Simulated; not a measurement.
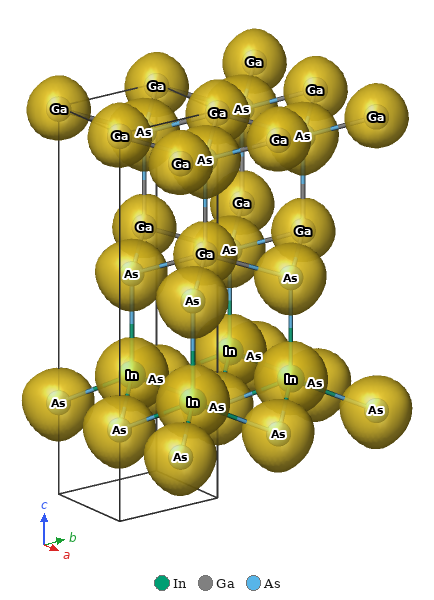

*InGa₂As₃. Isosurface of the valence pseudo-density at 0.6 e/Å³ (yellow), seen slightly off an axis. Sticks mark near contacts.*

Space group P3m1; a structure generated by program, which may or may not match a known phase.

All numbers below come from DFT PBE, scalar-relativistic, plane waves, PAW.

The density is the valence pseudo-density of a PAW calculation; it isn't the true density close to the nuclei.

Q: Which contacts does the surface bridge?

A: At this value the density breaks into separate islands; it holds about 75 % of the electrons treated as valence (semicore included). It bridges none of the near contacts. It is pinched off along the sampled Ga–As (2.48 Å), In–As (2.61 Å), Ga–As (2.53 Å) and In–As (2.67 Å) contacts. On the grid the lowest density along these lines, outside the cores, is 0.44 e/Å³ (Ga–As, 2.48 Å), 0.42 e/Å³ (In–As, 2.61 Å), 0.42 e/Å³ (Ga–As, 2.53 Å) and 0.38 e/Å³ (In–As, 2.67 Å).

The PBE single point behind this (6 atoms in its input) took 4.4 min of wall time on one thread of Arm Neoverse V2, with a peak memory of 0.94 GiB. The host was shared with other jobs. The program was a development build.
